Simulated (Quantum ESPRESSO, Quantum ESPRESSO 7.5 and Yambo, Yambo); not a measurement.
## A GW chain in Yambo: WS2 (2H monolayer)

How does a plane-wave GW calculation on WS2 (2H monolayer) run from the first input to the gap?

Calculated with Quantum ESPRESSO 7.5 and Yambo 5.3.0; PBE and many-body steps on it, plane waves.

**What was measured.**

- Gap 2.4 eV: quasiparticle direct gap at K, n=1 exciton energy plus estimated binding energy; reflectance contrast with empirical exciton scaling; 70 K; monolayer (exfoliated uncapped monolayer on fused silica) on fused silica (“Coulomb engineering of the bandgap in 2D semiconductors”, 2017, arxiv:1702.01204).

- Gap 2.72 eV: quasiparticle gap from STS in WS2 area away from isolated Mo atoms; STS; 87 K; monolayer on graphite (“Microscopic basis for the band engineering of Mo1−xWxS2-based heterojunction”, 2015, pmc:4595798).

- Gap 2.14 eV: transport (quasiparticle) gap of monolayer from electron and hole threshold voltage difference; ionic liquid gated FET transport; 240 K; monolayer (exfoliated monolayer on SiO2/Si covered by DEME-TFSI ionic liquid) (“Mono- and Bilayer WS2 Light-Emitting Transistors”, 2014, arxiv:1403.7551).

- Gap 1.96 eV: optical gap, A exciton peak from PL (not quasiparticle gap); photoluminescence, 532 nm excitation; monolayer (as-grown CVD monolayer single crystal) on SiO2/Si (“Ultrafast formation of interlayer hot excitons in atomically thin MoS2/WS2 heterostructures”, 2016, pmc:4992179).

- Gap 1.963 eV: optical gap, A exciton PL peak at room temperature; photoluminescence; 300 K; monolayer (pristine CVD-grown monolayer) (“Sulfur Vacancy Related Optical Transitions in Graded Alloys of MoxW1-xS2 Monolayers”, 2023, arxiv:2308.14990).

This is a selection; 30 further reports are not listed.

### 1. The starting structure

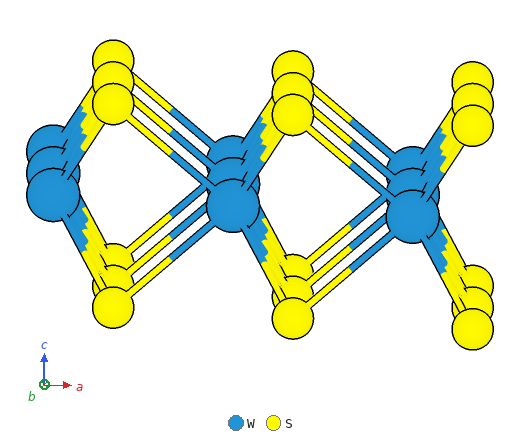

The cell as given, nearly edge on (tungsten blue, sulfur yellow). 3×3×1 cells are drawn.

The cell holds 3 atoms: 1 W and 2 S. Its edges and angles: a = 3.187 Å, b = 3.187 Å, c = 16.000 Å, α = 90.0°, β = 90.0°, γ = 120.0°. Vacuum lies along c.

The structure was relaxed with PBE. The runs that relaxed it are not among those shown.

### 2. Ground state

This step: Quantum ESPRESSO 7.5; DFT, PBE with spin-orbit coupling, plane waves, norm-conserving pseudopotentials.

The ground-state density comes first.

File pw.in:

```
&control
  calculation = 'scf'
  prefix = 'x'
  outdir = 'o'
  pseudo_dir = 'pseudo'
/
&system
  ibrav = 0
  nat = 3
  ntyp = 2
  ecutwfc = 62.0
  nbnd = 36
  force_symmorphic = .true.
  noncolin = .true.
  lspinorb = .true.
/
&electrons
  conv_thr = 1e-10
  electron_maxstep = 80
  mixing_beta = 0.5
/
ATOMIC_SPECIES
  W 183.84 W.upf
  S 32.06 S.upf
CELL_PARAMETERS angstrom
  3.1870569639 0.0000000000 0.0000000000
  -1.5935284820 2.7600722941 0.0000000000
  0.0000000000 0.0000000000 16.0000000000
ATOMIC_POSITIONS crystal
  W 0.3333333333 0.6666666667 0.5000000000
  S 0.6666666667 0.3333333333 0.5982117567
  S 0.6666666667 0.3333333333 0.4017882433
K_POINTS automatic
  12 12 1 0 0 0
```

Launch:

```bash
$ OMP_NUM_THREADS=1 mpirun -n 4 pw.x -nk 4 -in pw.in > pw.out
```

What it wrote:

```text
Program PWSCF v.7.5 starts

     This program is part of the open-source Quantum ESPRESSO suite
     for quantum simulation of materials; please cite
         "P. Giannozzi et al., J. Phys.:Condens. Matter 21 395502 (2009);
         "P. Giannozzi et al., J. Phys.:Condens. Matter 29 465901 (2017);
         "P. Giannozzi et al., J. Chem. Phys. 152 154105 (2020);
     in publications or presentations arising from this work. More details at
     Message from routine setup:
     using ibrav=0 with symmetry is DISCOURAGED, use correct ibrav instead

     G-vector sticks info

     bravais-lattice index     =            0
     lattice parameter (alat)  =       6.0227  a.u.
     unit-cell volume          =     949.7884 (a.u.)^3
     number of atoms/cell      =            3
     number of atomic types    =            2
     number of electrons       =        26.00
     number of Kohn-Sham states=           36
     kinetic-energy cutoff     =      62.0000  Ry
     charge density cutoff     =     248.0000  Ry
     scf convergence threshold =      1.0E-10
     mixing beta               =       0.5000
     number of iterations used =            8  plain     mixing
     Exchange-correlation= PBE
                           (   1   4   3   4   0   0   0)
     Non magnetic calculation with spin-orbit

     celldm(1)=   6.022665  celldm(2)=   0.000000  celldm(3)=   0.000000
     celldm(4)=   0.000000  celldm(5)=   0.000000  celldm(6)=   0.000000

     crystal axes: (cart. coord. in units of alat)
               a(1) = (   1.000000   0.000000   0.000000 )
               a(2) = (  -0.500000   0.866025   0.000000 )
               a(3) = (   0.000000   0.000000   5.020306 )

     reciprocal axes: (cart. coord. in units 2 pi/alat)
               b(1) = (  1.000000  0.577350 -0.000000 )
               b(2) = (  0.000000  1.154701  0.000000 )
               b(3) = (  0.000000 -0.000000  0.199191 )
     Pseudo is Norm-conserving + core correction, Zval = 14.0
     Generated using ONCVPSP code by D. R. Hamann
     Using radial grid of 1396 points, 14 beta functions with:
     Pseudo is Norm-conserving + core correction, Zval =  6.0
     Generated using ONCVPSP code by D. R. Hamann
     Using radial grid of 1146 points, 10 beta functions with:
     W                14.00   183.84000     W ( 1.00)
     S                 6.00    32.06000     S ( 1.00)

     12 Sym. Ops. (no inversion) found

   Cartesian axes

     site n.     atom                  positions (alat units)
         1        W      tau(   1) = (  -0.0000000   0.5773503   2.5101528  )
         2        S      tau(   2) = (   0.5000000   0.2886751   3.0032058  )
         3        S      tau(   3) = (   0.5000000   0.2886751   2.0170998  )

     number of k points=    19
                       cart. coord. in units 2pi/alat
        k(    1) = (   0.0000000   0.0000000   0.0000000), wk =   0.0069444
        k(    2) = (   0.0000000   0.0962250   0.0000000), wk =   0.0416667
        k(    3) = (   0.0000000   0.1924501   0.0000000), wk =   0.0416667
        k(    4) = (   0.0000000   0.2886751   0.0000000), wk =   0.0416667
        k(    5) = (   0.0000000   0.3849002   0.0000000), wk =   0.0416667
        k(    6) = (   0.0000000   0.4811252   0.0000000), wk =   0.0416667
        k(    7) = (   0.0000000  -0.5773503   0.0000000), wk =   0.0208333
        k(    8) = (   0.0833333   0.1443376   0.0000000), wk =   0.0416667
        k(    9) = (   0.0833333   0.2405626   0.0000000), wk =   0.0833333
        k(   10) = (   0.0833333   0.3367877   0.0000000), wk =   0.0833333
     [... 7 further rows ...]
        k(   18) = (   0.2500000   0.5292377   0.0000000), wk =   0.0833333
        k(   19) = (   0.3333333   0.5773503   0.0000000), wk =   0.0138889

     Dense  grid:    62407 G-vectors     FFT dimensions: (  32,  32, 160)

     Initial potential from superposition of free atoms

     starting charge      25.9994, renormalised to      26.0000
     Starting wfcs are   36 randomized atomic wfcs

     per-process dynamical memory:   132.3 Mb

     Self-consistent Calculation

     iteration #  1     ecut=    62.00 Ry     beta= 0.50

     Threshold (ethr) on eigenvalues was too large:
     Diagonalizing with lowered threshold

     total energy              =    -196.30640132 Ry
     estimated scf accuracy    <       0.09350515 Ry

     iteration #  2     ecut=    62.00 Ry     beta= 0.50

     total energy              =    -196.31652820 Ry
     estimated scf accuracy    <       0.02212371 Ry

     iteration #  3     ecut=    62.00 Ry     beta= 0.50

     total energy              =    -196.32025392 Ry
     estimated scf accuracy    <       0.02933159 Ry

     iteration #  4     ecut=    62.00 Ry     beta= 0.50

     total energy              =    -196.32409217 Ry
     estimated scf accuracy    <       0.00070857 Ry

     iteration #  5     ecut=    62.00 Ry     beta= 0.50

     total energy              =    -196.32420827 Ry
     estimated scf accuracy    <       0.00030953 Ry

     iteration #  6     ecut=    62.00 Ry     beta= 0.50

     total energy              =    -196.32424194 Ry
     estimated scf accuracy    <       0.00001038 Ry

     iteration #  7     ecut=    62.00 Ry     beta= 0.50

     total energy              =    -196.32424653 Ry
     estimated scf accuracy    <       0.00000209 Ry

     iteration #  8     ecut=    62.00 Ry     beta= 0.50

     total energy              =    -196.32424650 Ry
     estimated scf accuracy    <       0.00000047 Ry

     iteration #  9     ecut=    62.00 Ry     beta= 0.50

     total energy              =    -196.32424665 Ry
     estimated scf accuracy    <       0.00000006 Ry

     iteration # 10     ecut=    62.00 Ry     beta= 0.50

     total energy              =    -196.32424665 Ry
     estimated scf accuracy    <       0.00000001 Ry

     iteration # 11     ecut=    62.00 Ry     beta= 0.50

     total energy              =    -196.32424665 Ry
     estimated scf accuracy    <          1.0E-10 Ry

     iteration # 12     ecut=    62.00 Ry     beta= 0.50

     total energy              =    -196.32424665 Ry
     estimated scf accuracy    <          4.2E-10 Ry

     iteration # 13     ecut=    62.00 Ry     beta= 0.50

     End of self-consistent calculation

          k = 0.0000 0.0000 0.0000 (  7833 PWs)   bands (ev):

   -73.1788 -73.1788 -44.5558 -44.5558 -34.8296 -34.8296 -34.6850 -34.6850
   -14.0781 -14.0781 -12.4563 -12.4563  -5.6681  -5.6681  -2.3322  -2.3322
    -2.0697  -2.0697  -1.4558  -1.4558  -1.0757  -1.0757  -0.8596  -0.8596
     0.6362   0.6362   3.4424   3.4424   3.4733   3.4733   3.7580   3.7580
     3.7651   3.7651   5.5820   5.5820

          k = 0.0000 0.0962 0.0000 (  7843 PWs)   bands (ev):

   -73.1777 -73.1777 -44.5600 -44.5600 -34.8322 -34.8322 -34.7028 -34.7028
   -13.9651 -13.9651 -12.4144 -12.4144  -5.5324  -5.5324  -2.5325  -2.5325
    -2.0616  -2.0616  -1.8508  -1.8508  -1.1533  -1.1533  -0.7588  -0.7588
     0.5739   0.5739   3.2788   3.2788   3.4676   3.4676   3.6079   3.6079
     3.8245   3.8245   5.8748   5.8748

          k = 0.0000 0.1925 0.0000 (  7875 PWs)   bands (ev):

   -73.1746 -73.1746 -44.5714 -44.5714 -34.8442 -34.8442 -34.7456 -34.7456
   -13.6432 -13.6432 -12.2955 -12.2955  -5.1672  -5.1672  -3.1908  -3.1908
    -2.5021  -2.5021  -1.7903  -1.7903  -1.5452  -1.5452  -0.7606  -0.7606
     0.3054   0.3054   2.9385   2.9385   3.3789   3.3789   3.4962   3.4962
     4.2639   4.2639   6.3556   6.3556

          k = 0.0000 0.2887 0.0000 (  7885 PWs)   bands (ev):

     [... further k-points ...]

     highest occupied, lowest unoccupied level (ev):     0.8712    2.4262

!    total energy              =    -196.32424665 Ry
     estimated scf accuracy    <          4.3E-12 Ry

     The total energy is the sum of the following terms:
     one-electron contribution =    -783.69587013 Ry
     hartree contribution      =     392.46302256 Ry
     xc contribution           =     -45.97512611 Ry
     ewald contribution        =     240.88372703 Ry

     convergence has been achieved in  13 iterations

     XML data file, charge density, pseudopotentials, collected wavefunctions

=------------------------------------------------------------------------------=
   JOB DONE.
=------------------------------------------------------------------------------=
```

The job ended after 82 s (4 MPI ranks of Arm Neoverse V1, shared host; peak memory 0.88 GiB).

This step gave:

```
total energy               : -2671.1275 eV
gap                        : 1.555 eV
k of the valence top       : 0.3333, 0.3333, 0
k of the conduction bottom : 0.3333, 0.3333, 0
least direct gap           : 1.555 eV
```

The gap is direct, at (0.333, 0.333, 0.000).

### 3. Bands along the symmetry lines

Levels along a band path, at the cheap level, show where the edges lie and whether the meshes to come will hold them.

File pw.in:

```
&control
  calculation = 'bands'
  prefix = 'x'
  outdir = 'o'
  pseudo_dir = 'pseudo'
/
&system
  ibrav = 0
  nat = 3
  ntyp = 2
  ecutwfc = 62.0
  nbnd = 38
  force_symmorphic = .true.
  noncolin = .true.
  lspinorb = .true.
/
&electrons
  conv_thr = 1e-9
  electron_maxstep = 80
  diago_full_acc = .true.
  diago_thr_init = 5e-6
/
ATOMIC_SPECIES
  W 183.84 W.upf
  S 32.06 S.upf
CELL_PARAMETERS angstrom
  3.1870569639 0.0000000000 0.0000000000
  -1.5935284820 2.7600722941 0.0000000000
  0.0000000000 0.0000000000 16.0000000000
ATOMIC_POSITIONS crystal
  W 0.3333333333 0.6666666667 0.5000000000
  S 0.6666666667 0.3333333333 0.5982117567
  S 0.6666666667 0.3333333333 0.4017882433
K_POINTS crystal
  25
  0.00000000 0.00000000 0.00000000 1
  0.06250000 0.00000000 0.00000000 1
  0.12500000 0.00000000 0.00000000 1
  0.18750000 0.00000000 0.00000000 1
  0.25000000 0.00000000 0.00000000 1
  0.31250000 0.00000000 0.00000000 1
  0.37500000 0.00000000 0.00000000 1
  0.43750000 0.00000000 0.00000000 1
  0.50000000 0.00000000 0.00000000 1
  0.47916667 0.04166667 0.00000000 1
  0.45833333 0.08333333 0.00000000 1
  0.43750000 0.12500000 0.00000000 1
  0.41666666 0.16666666 0.00000000 1
  0.39583333 0.20833333 0.00000000 1
  0.37500000 0.25000000 0.00000000 1
  0.35416666 0.29166666 0.00000000 1
  0.33333333 0.33333333 0.00000000 1
  0.29166666 0.29166666 0.00000000 1
  0.25000000 0.25000000 0.00000000 1
  0.20833333 0.20833333 0.00000000 1
  0.16666666 0.16666666 0.00000000 1
  0.12500000 0.12500000 0.00000000 1
  0.08333333 0.08333333 0.00000000 1
  0.04166667 0.04166667 0.00000000 1
  0.00000000 0.00000000 0.00000000 1
```

What it wrote:

```text
[banner, memory and clock lines left out]
Program PWSCF v.7.5 starts

     Atomic positions and unit cell read from directory:
     o/x.save/

     Message from routine setup:
     using ibrav=0 with symmetry is DISCOURAGED, use correct ibrav instead

     G-vector sticks info

     bravais-lattice index     =            0
     lattice parameter (alat)  =       6.0227  a.u.
     unit-cell volume          =     949.7884 (a.u.)^3
     number of atoms/cell      =            3
     number of atomic types    =            2
     number of electrons       =        26.00
     number of Kohn-Sham states=           38
     kinetic-energy cutoff     =      62.0000  Ry
     charge density cutoff     =     248.0000  Ry
     Exchange-correlation= PBE
                           (   1   4   3   4   0   0   0)
     Non magnetic calculation with spin-orbit

     celldm(1)=   6.022665  celldm(2)=   0.000000  celldm(3)=   0.000000
     celldm(4)=   0.000000  celldm(5)=   0.000000  celldm(6)=   0.000000

     crystal axes: (cart. coord. in units of alat)
               a(1) = (   1.000000   0.000000   0.000000 )
               a(2) = (  -0.500000   0.866025   0.000000 )
               a(3) = (   0.000000   0.000000   5.020306 )

     reciprocal axes: (cart. coord. in units 2 pi/alat)
               b(1) = (  1.000000  0.577350 -0.000000 )
               b(2) = (  0.000000  1.154701  0.000000 )
               b(3) = (  0.000000 -0.000000  0.199191 )
     Pseudo is Norm-conserving + core correction, Zval = 14.0
     Generated using ONCVPSP code by D. R. Hamann
     Using radial grid of 1396 points, 14 beta functions with:
     Pseudo is Norm-conserving + core correction, Zval =  6.0
     Generated using ONCVPSP code by D. R. Hamann
     Using radial grid of 1146 points, 10 beta functions with:
     W                14.00   183.84000     W ( 1.00)
     S                 6.00    32.06000     S ( 1.00)

     12 Sym. Ops. (no inversion) found

   Cartesian axes

     site n.     atom                  positions (alat units)
         1        W      tau(   1) = (  -0.0000000   0.5773503   2.5101528  )
         2        S      tau(   2) = (   0.5000000   0.2886751   3.0032058  )
         3        S      tau(   3) = (   0.5000000   0.2886751   2.0170998  )

     number of k points=    25
                       cart. coord. in units 2pi/alat
        k(    1) = (   0.0000000   0.0000000   0.0000000), wk =   0.0400000
        k(    2) = (   0.0625000   0.0360844   0.0000000), wk =   0.0400000
        k(    3) = (   0.1250000   0.0721688   0.0000000), wk =   0.0400000
[...]
[... 13 further rows ...]
        k(   24) = (   0.0416667   0.0721688   0.0000000), wk =   0.0400000
        k(   25) = (   0.0000000   0.0000000   0.0000000), wk =   0.0400000

     Dense  grid:    62407 G-vectors     FFT dimensions: (  32,  32, 160)

     The potential is recalculated from file :
     o/x.save/charge-density

     Starting wfcs are   36 randomized atomic wfcs +    2 random wfcs

     Band Structure Calculation

     End of band structure calculation

          k = 0.0000 0.0000 0.0000 (  7833 PWs)   bands (ev):

   -73.1788 -73.1788 -44.5559 -44.5559 -34.8296 -34.8296 -34.6851 -34.6851
   -14.0782 -14.0782 -12.4563 -12.4563  -5.6681  -5.6681  -2.3322  -2.3322
    -2.0697  -2.0697  -1.4558  -1.4558  -1.0757  -1.0757  -0.8596  -0.8596
[...]
3.7651   3.7651   5.5820   5.5820   6.2025   6.2025

          k = 0.0625 0.0361 0.0000 (  7843 PWs)   bands (ev):

[...]
3.7758   3.7758   5.7666   5.7666   6.2655   6.4096

          k = 0.1250 0.0722 0.0000 (  7871 PWs)   bands (ev):

[...]
4.0145   4.0145   6.1053   6.1053   6.4905   6.4905

[...]
k = 0.0417 0.0722 0.0000 (  7841 PWs)   bands (ev):

[...]
3.7406   3.8344   5.8149   5.8174   6.2910   6.2916

          k = 0.0000 0.0000 0.0000 (  7833 PWs)   bands (ev):

[...]
-2.0697  -2.0697  -1.4558  -1.4558  -1.0757  -1.0757  -0.8596  -0.8596
     0.6362   0.6362   3.4424   3.4424   3.4733   3.4733   3.7580   3.7580
     3.7651   3.7651   5.5820   5.5820   6.2025   6.2025

     XML data file, pseudopotentials, collected wavefunctions
```

Run time: 32 s. Hardware: 4 MPI ranks; peak memory 0.56 GiB; 2.1 min of CPU time.

Numbers from this step:

- gap: 1.555 eV
- k of the valence top: 0.3333, 0.3333, 0
- k of the conduction bottom: 0.3333, 0.3333, 0
- least direct gap: 1.555 eV

The gap is 1.555 eV, as in the run before at this level.

The electronic bands at the labelled points (eV, zero at the top of the highest filled band):

| point | band 23 | band 24 | band 25 | band 26 | band 27 | band 28 | band 29 | band 30 |
| --- | --- | --- | --- | --- | --- | --- | --- | --- |
| Γ | -1.73 | -1.73 | -0.24 | -0.24 | 2.57 | 2.57 | 2.60 | 2.60 |
| M | -1.55 | -1.55 | -1.09 | -1.09 | 2.53 | 2.53 | 3.09 | 3.09 |
| K | -2.63 | -2.56 | -0.43 | 0.00 | 1.55 | 1.59 | 3.09 | 3.11 |
| Γ | -1.73 | -1.73 | -0.24 | -0.24 | 2.57 | 2.57 | 2.60 | 2.60 |

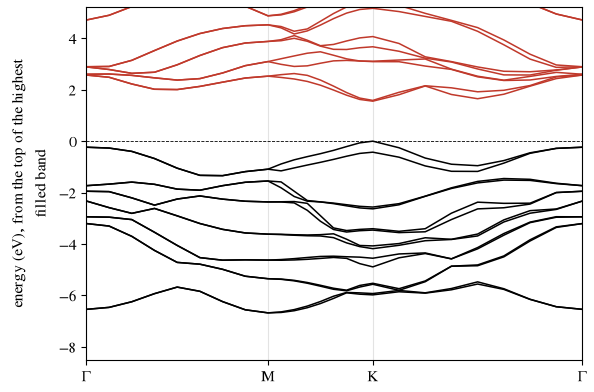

Electronic bands along the path; lines of filled and empty bands in two colours.

[end of part 1 of 3]

[Paths, hosts, dates, memory and timing lines, banners, echoed tables and standing remarks are left out of the program output.]

[Logs are printed without paths, hosts, clocks, repeated set-up lines and the standing remarks that a program may print on its own settings, such as how far it seeks lower states.]

[Runs of the session that timed out or met a known fault of the program may be left out.]

[Hosts, paths, dates, database ids (printed as entryN), source tags and the programs' standing remarks are cut or masked in the printed files.]
